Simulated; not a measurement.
# Mode Grüneisen parameters of KF

Carobbiite (KF), cubic, space group Fm3̄m (No. 225), a = 5.421 Å. Phonons computed with PBE from force constants that density-functional perturbation theory gave on 4 × 4 × 4 wavevectors.

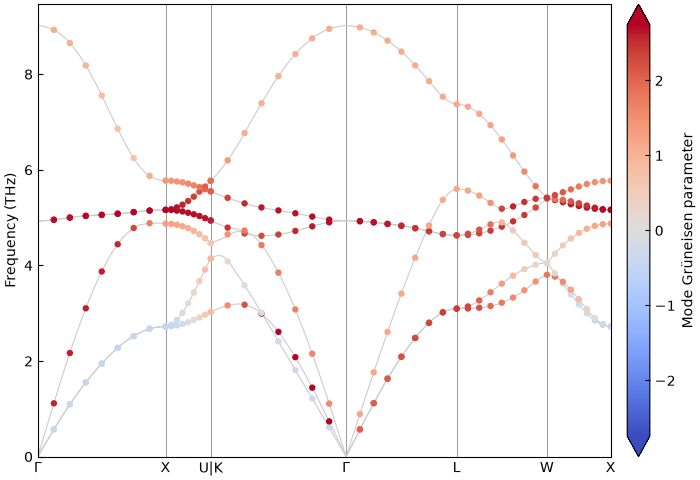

The Grüneisen parameter of a mode, −d ln ω / d ln V, tells how its frequency responds to a change of volume; here it comes from phonons at 98.5 and 101.5 % of the volume. Apart from Γ itself it runs on this path from −0.48 (between X and Γ, about 38 % of the way from X, 2.28 THz) to 2.87 (between Γ and K, about 37 % of the way from Γ, 2.08 THz). 13 % of the points are negative: these modes stiffen as the crystal expands, and where they dominate, at low temperature, they can make it contract on heating.

Measured cost: 87 s on 2 threads of Arm Neoverse V2, shared host (DFPT phonons, PBE, KF, 2 atoms, k-mesh 8×8×8, cutoff 420 eV, q-mesh 4×4×4).
